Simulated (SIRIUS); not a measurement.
System: Mo$_{2}$N.

The calculation's input:

```
{
  "control": {
    "processing_unit": "cpu",
    "std_evp_solver_name": "lapack",
    "gen_evp_solver_name": "lapack",
    "verbosity": 2,
    "print_forces": true,
    "ortho_rf": true,
    "use_second_variation": true,
    "rmt_max": 3.0,
    "num_bands_to_print": 24,
    "save_wf": true
  },
  "parameters": {
    "electronic_structure_method": "full_potential_lapwlo",
    "xc_functionals": ["XC_GGA_X_PBE_SOL", "XC_GGA_C_PBE_SOL"],
    "core_relativity": "dirac",
    "valence_relativity": "iora",
    "num_fv_states": 52,
    "smearing": "fermi_dirac",
    "smearing_width": 0.0018374661,
    "pw_cutoff": 25,
    "gk_cutoff": 4.83,
    "lmax_apw": 13,
    "lmax_rho": 8,
    "lmax_pot": 8,
    "num_mag_dims": 0,
    "auto_rmt": 0,
    "ngridk": [9, 9, 9],
    "shiftk": [0, 0, 0],
    "num_dft_iter": 80,
    "energy_tol": 1e-07,
    "density_tol": 1e-05,
    "use_symmetry": true
  },
  "settings": {"tol_ne": 1e-10},
  "iterative_solver": {"type": "exact"},
  "mixer": {"type": "anderson", "beta": 0.5, "max_history": 8},
  "unit_cell": {
    "lattice_vectors": [
      [-3.9684248617, 3.9684248617, 7.5589044985],
      [3.9684248617, -3.9684248617, 7.5589044985],
      [3.9684248617, 3.9684248617, -7.5589044985]
    ],
    "atom_types": ["Mo", "N"],
    "atom_files": {"Mo": "Mo.json", "N": "N.json"},
    "atoms": {
      "Mo": [[0.742, 0.742, 0.0], [0.492, 0.992, 0.5], [0.008, 0.508, 0.5], [0.258, 0.258, 0.0]],
      "N": [[0.75, 0.25, 0.5], [0.0, 0.0, 0.0]]
    }
  }
}
```

Run with:

```sh
OMP_NUM_THREADS=2 sirius.scf --input=sirius_start.json --output=start.json
OMP_NUM_THREADS=2 sirius.scf --input=sirius.json --output=output.json --task=1
```

Below, planes, directions and counts refer to the conventional cell (a = 4.20 Å, b = 4.20 Å, c = 8.00 Å, α = 90.00°, β = 90.00°, γ = 90.00°).

Space group I4₁/amd.

Computed with SIRIUS, Kohn-Sham DFT of a periodic cell, PBEsol, all-electron FP-LAPW.

Q: What can the converged electron density tell about the bonding?

A: Mo–N (2.06 Å): ρ at the midpoint is about 0.76 e/Å³.
Mo–Mo (2.81 Å): ρ is about 0.35 e/Å³ halfway.
Mo–Mo (2.90 Å): the density is about 0.3 e/Å³ at the midpoint.
Mo–Mo (2.99 Å): ρ is about 0.26 e/Å³ halfway.

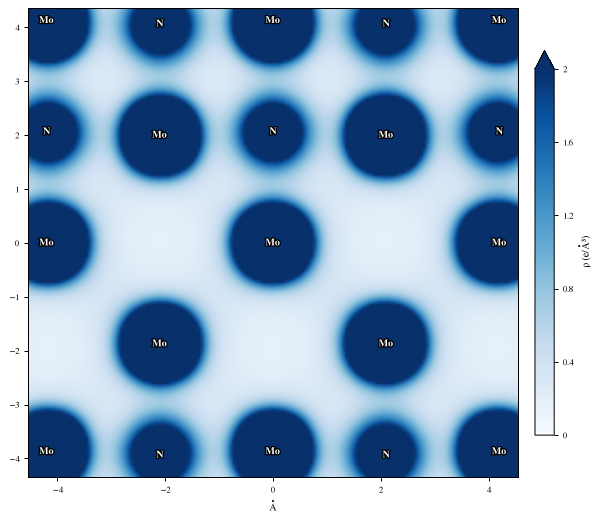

Computed electron density on the (100) plane of the conventional cell. 

The calculation treats all electrons.

The PBEsol single point behind this (6 atoms in its input) needed 27 min of wall time on 2 threads of Arm Neoverse V1. The host was shared with other jobs, which can slow a run.
